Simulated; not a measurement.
# C7H7F: one molecule under many settings

How do the results and run time of C7H7F respond when the settings are drawn wide?

Method: the settings change from run to run; program: unnamed code, Gaussian basis.

1 further run of the same task is left out (it didn't finish).

## (1) The molecule

An earlier PBE0-D4 in a triple-zeta def2 set relaxation fixed the geometry.

SMILES `Cc1ccc(F)cc1`, 15 atoms, charge 0, spin multiplicity 1.

Atoms are counted from 1 here; the program's logs count them from 0.

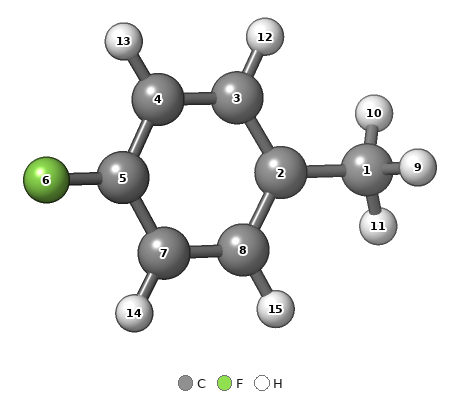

The structure; carbon grey, fluorine green, hydrogen white; atoms are numbered from 1 in the order of the file.

Geometry (Å):

```mol
C7H7F
  3D, bonds by distance, orders not assigned

 15 15  0  0  0  0  0  0  0  0999 V2000
    0.7066   -2.0667    0.4692 C   0  0
    0.2402   -0.6809    0.1405 C   0  0
    0.9918    0.4329    0.5029 C   0  0
    0.5565    1.7205    0.2304 C   0  0
   -0.6508    1.8866   -0.4171 C   0  0
   -1.0802    3.1272   -0.6888 F   0  0
   -1.4251    0.8095   -0.7979 C   0  0
   -0.9692   -0.4686   -0.5147 C   0  0
    0.3377   -2.3842    1.4495 H   0  0
    1.7963   -2.1234    0.4969 H   0  0
    0.3482   -2.7914   -0.2642 H   0  0
    1.9416    0.2934    1.0085 H   0  0
    1.1408    2.5889    0.5087 H   0  0
   -2.3643    0.9774   -1.3101 H   0  0
   -1.5701   -1.3211   -0.8138 H   0  0
  1  2  8  0
  2  3  8  0
  3  4  8  0
  4  5  8  0
  5  6  8  0
  5  7  8  0
  7  8  8  0
  1  9  8  0
  1 10  8  0
  1 11  8  0
  3 12  8  0
  4 13  8  0
  7 14  8  0
  8 15  8  0
  2  8  8  0
M  END
```

## (2) CAM-B3LYP/6-31++G**

This run has finite nuclei.

Input file in.yaml:

```yaml
crystal:
  periodic: [false, false, false]
  atoms:
    - {symbol: C, position_ang: [0.706643, -2.066741, 0.469171]}
    - {symbol: C, position_ang: [0.240183, -0.680866, 0.140506]}
    - {symbol: C, position_ang: [0.991810, 0.432939, 0.502920]}
    - {symbol: C, position_ang: [0.556483, 1.720514, 0.230360]}
    - {symbol: C, position_ang: [-0.650821, 1.886588, -0.417126]}
    - {symbol: F, position_ang: [-1.080243, 3.127175, -0.688778]}
    - {symbol: C, position_ang: [-1.425053, 0.809496, -0.797856]}
    - {symbol: C, position_ang: [-0.969228, -0.468607, -0.514664]}
    - {symbol: H, position_ang: [0.337745, -2.384205, 1.449514]}
    - {symbol: H, position_ang: [1.796323, -2.123408, 0.496882]}
    - {symbol: H, position_ang: [0.348203, -2.791369, -0.264227]}
    - {symbol: H, position_ang: [1.941649, 0.293352, 1.008500]}
    - {symbol: H, position_ang: [1.140759, 2.588863, 0.508666]}
    - {symbol: H, position_ang: [-2.364336, 0.977422, -1.310119]}
    - {symbol: H, position_ang: [-1.570115, -1.321120, -0.813759]}
basis:
  gaussian: {orbitals: "6-31++G**", nuclear_model: gaussian}
hamiltonian: {xc: {name: CAM-B3LYP}}
output: {forces: true}
```

Run with:

```sh
dft run in.yaml --threads 2 --pin off --events-out ev --progress --plain --max-ram 32768MiB --backend cpu
```

What it wrote, cut to the lines that bear on the results:

```text
Functional definition: CAM-B3LYP
  name "CAM-B3LYP"
  cite "Yanai, Tew & Handy, Chem. Phys. Lett. 393, 51 (2004) doi:10.1016/j.cplett.2004.06.011"
  cite "Iikura, Tsuneda, Yanai & Hirao, J. Chem. Phys. 115, 3540 (2001) doi:10.1063/1.1383587"
  cite "Becke, Phys. Rev. A 38, 3098 (1988) doi:10.1103/PhysRevA.38.3098"
  cite "Lee, Yang & Parr, Phys. Rev. B 37, 785 (1988) doi:10.1103/PhysRevB.37.785"
  cite "Vosko, Wilk & Nusair, Can. J. Phys. 58, 1200 (1980) doi:10.1139/p80-159"
[...]
  # Exact exchange under (alpha + beta erf(omega r))/r, Becke's under what is left of 1/r.
[...]
1726 factors; integrals over basis functions are off by at most 1.3e-3 eV
526 factors; integrals over basis functions are off by at most 1.8e-5 eV
[...]
mean field -10085.70309466 eV, -370.6427523936 hartree, gradient 3.2e-5 eV, S^2 0.000000; 0 other end points of the search recorded, 0 dependent functions left out
[...]
reference -10085.70328344 eV, -370.6427593310 hartree; 29, 29 occupied and 165, 165 virtual orbitals, 1726 factors
Total energy: -10085.70328344 eV, -370.6427593310 hartree
Atom 0 at     0.706643    -2.066741     0.469171 Å, force     0.047187    -0.175879     0.063889 eV/Å
Atom 1 at     0.240183    -0.680866     0.140506 Å, force     0.001470     0.004462    -0.006522 eV/Å
Atom 2 at     0.991810     0.432939     0.502920 Å, force     0.172282    -0.038305     0.090741 eV/Å
Atom 3 at     0.556483     1.720514     0.230360 Å, force     0.078307     0.215938     0.036725 eV/Å
Atom 4 at    -0.650821     1.886588    -0.417126 Å, force     0.143366    -0.411435     0.088449 eV/Å
Atom 5 at    -1.080243     3.127175    -0.688778 Å, force    -0.189976     0.548654    -0.120042 eV/Å
Atom 6 at    -1.425053     0.809496    -0.797856 Å, force    -0.187407     0.093752    -0.101100 eV/Å
Atom 7 at    -0.969228    -0.468607    -0.514664 Å, force    -0.100159    -0.163564    -0.050698 eV/Å
Atom 8 at     0.337745    -2.384205     1.449514 Å, force    -0.009000    -0.022271     0.036962 eV/Å
Atom 9 at     1.796323    -2.123408     0.496882 Å, force     0.051536    -0.020902    -0.004049 eV/Å
Atom 10 at     0.348203    -2.791369    -0.264227 Å, force    -0.001831    -0.045429    -0.032152 eV/Å
Atom 11 at     1.941649     0.293352     1.008500 Å, force     0.042753    -0.001904     0.022734 eV/Å
Atom 12 at     1.140759     2.588863     0.508666 Å, force     0.024844     0.041839     0.012747 eV/Å
Atom 13 at    -2.364336     0.977422    -1.310119 Å, force    -0.043615     0.010369    -0.022794 eV/Å
Atom 14 at    -1.570115    -1.321120    -0.813759 Å, force    -0.029756    -0.035325    -0.014890 eV/Å
Dipole moment:     0.135766    -0.403017     0.095063 e Å
```

Wall time 8 s (2 threads of AMD EPYC 7R13, shared host); peak memory 0.75 GiB.

Largest force 0.593 eV/Å, dipole 2.09 D.

## (3) SVWN5/x2c-TZVPPall

Edit in.yaml of step 2 so:

```diff
@@ -19,4 +19,3 @@
 basis:
-  gaussian: {orbitals: "6-31++G**", nuclear_model: gaussian}
-hamiltonian: {xc: {name: CAM-B3LYP}}
-output: {forces: true}
+  gaussian: {orbitals: x2c-TZVPPall}
+hamiltonian: {xc: {name: SVWN5}}
```

Run with:

```sh
dft run in.yaml --threads 2 --pin off --events-out ev --progress --plain --max-ram 32768MiB --backend cuda --devices 0, --max-vram 18GiB
```

What it wrote:

```text
Functional definition: SVWN5
  name "SVWN5"
  cite "Dirac, Proc. Camb. Phil. Soc. 26, 376 (1930) doi:10.1017/S0305004100016108"
  cite "Slater, Phys. Rev. 81, 385 (1951) doi:10.1103/PhysRev.81.385"
  cite "Vosko, Wilk & Nusair, Can. J. Phys. 58, 1200 (1980) doi:10.1139/p80-159"
  exchange = slater_x
  correlation = vwn5_c
1829 factors; their error is unknown
mean field evaluation 1: about -9994.0382 eV, gradient 9.1e1 eV
mean field evaluation 2: about -9958.3343 eV, gradient 1.5e2 eV
mean field evaluation 4: about -10013.1226 eV, gradient 2.0e1 eV
mean field evaluation 8: about -10014.1522 eV, gradient 2.2e-1 eV
mean field evaluation 16: about -10014.0966 eV, gradient 2.7e-3 eV
mean field -10014.09660117 eV, -368.0112622946 hartree, gradient 6.5e-5 eV, S^2 0.000000; 0 other end points of the search recorded, 0 dependent functions left out
reference -10014.09664354 eV, -368.0112638516 hartree; 29, 29 occupied and 317, 317 virtual orbitals, 1829 factors
Total energy: -10014.09664354 eV, -368.0112638516 hartree
Relativity: scalar
```

It took 8.5 s on 1 × H100 (card shared with other runs) with 2 threads of AMD EPYC 7R13, shared host; peak host memory 0.86 GiB.

## (4) B2GP-PLYP/6-31G

Set apart from the defaults: multiplicity 3, atoms shaken by 0.03 Å, the search for lower states set to full.

Input file in.yaml:

```yaml
crystal:
  periodic: [false, false, false]
  atoms:
    - {symbol: C, position_ang: [0.737663, -2.069402, 0.541924]}
    - {symbol: C, position_ang: [0.226807, -0.649332, 0.125776]}
    - {symbol: C, position_ang: [1.004061, 0.411738, 0.505425]}
    - {symbol: C, position_ang: [0.555719, 1.698088, 0.247335]}
    - {symbol: C, position_ang: [-0.680180, 1.889260, -0.432319]}
    - {symbol: F, position_ang: [-1.075598, 3.110782, -0.689922]}
    - {symbol: C, position_ang: [-1.430303, 0.822100, -0.798096]}
    - {symbol: C, position_ang: [-0.950060, -0.436954, -0.507555]}
    - {symbol: H, position_ang: [0.326600, -2.364965, 1.425999]}
    - {symbol: H, position_ang: [1.828570, -2.139280, 0.506585]}
    - {symbol: H, position_ang: [0.300303, -2.795569, -0.265058]}
    - {symbol: H, position_ang: [1.917058, 0.324778, 1.060464]}
    - {symbol: H, position_ang: [1.147382, 2.587371, 0.477128]}
    - {symbol: H, position_ang: [-2.398155, 0.981254, -1.249817]}
    - {symbol: H, position_ang: [-1.576808, -1.307866, -0.775006]}
basis:
  gaussian: {orbitals: 6-31G}
magnetization: {spin_polarized: true, initial_magnetization: 2}
hamiltonian: {xc: {name: B2GP-PLYP}}
scf: {lower_state_search: full}
```

Run with:

```sh
dft run in.yaml --threads 2 --pin off --events-out ev --progress --plain --max-ram 32768MiB --backend cpu
```

What it wrote, cut to the lines that bear on the results:

```text
Functional definition: B2GP-PLYP
  name "B2GP-PLYP"
  cite "Karton, Tarnopolsky, Lamère, Schatz & Martin, J. Phys. Chem. A 112, 12868 (2008) doi:10.1021/jp801805p"
  cite "Becke, Phys. Rev. A 38, 3098 (1988) doi:10.1103/PhysRevA.38.3098"
  cite "Lee, Yang & Parr, Phys. Rev. B 37, 785 (1988) doi:10.1103/PhysRevB.37.785"
[...]
1188 factors; integrals over basis functions are off by at most 2.1e-4 eV
[...]
mean field -10057.23138888 eV, -369.5964365052 hartree, gradient 1.8e-6 eV, S^2 2.146618; 10 other end points of the search recorded, 0 dependent functions left out
8 core orbitals not correlated: weight in the atoms' cores, before any rotation towards them, 1.000 or more for the frozen orbitals, at most 0.000 for the correlated occupied ones
reference -10057.23148831 eV, -369.5964401592 hartree; 22, 20 occupied and 56, 58 virtual orbitals, 1188 factors
second order -21.54895623 eV of doubles, -0.00000000 eV of singles
Total energy: -10064.98911256 eV, -369.8815275919 hartree
```

It took 28 s on 2 threads of AMD EPYC 7R13, shared host; peak memory 0.38 GiB.

⟨S²⟩ 2.147. The spin excess of 0.15 shows a contaminated determinant.

## (5) PBE0/6-31++G**

Options: atoms shaken by 0.08 Å, D4 dispersion.

Input file in.yaml:

```yaml
crystal:
  periodic: [false, false, false]
  atoms:
    - {symbol: C, position_ang: [0.670489, -2.127411, 0.460302]}
    - {symbol: C, position_ang: [0.443167, -0.606686, 0.166898]}
    - {symbol: C, position_ang: [1.076663, 0.481323, 0.612831]}
    - {symbol: C, position_ang: [0.792166, 1.766051, 0.259213]}
    - {symbol: C, position_ang: [-0.670738, 1.816752, -0.461416]}
    - {symbol: F, position_ang: [-1.211191, 3.145950, -0.613348]}
    - {symbol: C, position_ang: [-1.494828, 0.732416, -0.752420]}
    - {symbol: C, position_ang: [-1.006695, -0.409931, -0.441897]}
    - {symbol: H, position_ang: [0.275163, -2.382141, 1.319599]}
    - {symbol: H, position_ang: [1.644826, -2.085083, 0.354282]}
    - {symbol: H, position_ang: [0.352494, -2.803396, -0.315158]}
    - {symbol: H, position_ang: [1.839541, 0.507218, 0.962850]}
    - {symbol: H, position_ang: [1.291376, 2.522051, 0.460090]}
    - {symbol: H, position_ang: [-2.282984, 0.920397, -1.427985]}
    - {symbol: H, position_ang: [-1.708825, -1.357473, -0.775907]}
basis:
  gaussian: {orbitals: "6-31++G**"}
hamiltonian: {xc: {name: PBE0}, dispersion: d4}
output: {forces: true}
```

Same command.

What it wrote, cut to the lines that bear on the results:

```text
Functional definition: PBE0
  name "PBE0"
  cite "Adamo & Barone, J. Chem. Phys. 110, 6158 (1999) doi:10.1063/1.478522"
  cite "Perdew, Burke & Ernzerhof, Phys. Rev. Lett. 77, 3865 (1996) doi:10.1103/PhysRevLett.77.3865"
  parent pbe
[...]
1724 factors; integrals over basis functions are off by at most 1.2e-3 eV
[...]
mean field -10072.74437487 eV, -370.1665282251 hartree, gradient 4.4e-5 eV, S^2 0.000000; 0 other end points of the search recorded, 0 dependent functions left out
[...]
reference -10072.74444841 eV, -370.1665309278 hartree; 29, 29 occupied and 165, 165 virtual orbitals, 1724 factors
Total energy: -10073.06859235 eV, -370.1784429977 hartree
Atom 0 at     0.670489    -2.127411     0.460302 Å, force    -1.353931     3.892918    -4.491711 eV/Å
Atom 1 at     0.443167    -0.606686     0.166898 Å, force    -8.135034    -3.592057    -1.658273 eV/Å
[...]
Atom 5 at    -1.211191     3.145950    -0.613348 Å, force     1.041415    -2.581483    -0.211165 eV/Å
Atom 6 at    -1.494828     0.732416    -0.752420 Å, force     0.318811     6.204128    -1.095945 eV/Å
Atom 7 at    -1.006695    -0.409931    -0.441897 Å, force     3.942273    -8.289871     1.323668 eV/Å
Atom 8 at     0.275163    -2.382141     1.319599 Å, force    -1.608705    -1.464446     4.815225 eV/Å
Atom 9 at     1.644826    -2.085083     0.354282 Å, force     5.606147    -1.116877     0.602383 eV/Å
Atom 10 at     0.352494    -2.803396    -0.315158 Å, force    -0.671241     0.107471    -0.560494 eV/Å
Atom 11 at     1.839541     0.507218     0.962850 Å, force    17.117723    -1.005570     8.361561 eV/Å
Atom 12 at     1.291376     2.522051     0.460090 Å, force     4.569572     7.431288     1.884884 eV/Å
Atom 13 at    -2.282984     0.920397    -1.427985 Å, force    -1.489573     0.082173    -0.177324 eV/Å
Atom 14 at    -1.708825    -1.357473    -0.775907 Å, force     2.377129     2.062131     1.096278 eV/Å
Dipole moment:     0.188617    -0.467945     0.044922 e Å
```

Run time: 6.5 s. Hardware: 2 threads of AMD EPYC 7R13, shared host; peak memory 0.61 GiB.

Largest force 19.077 eV/Å, dipole 2.43 D.

(Part 1 of 2 ends here.)
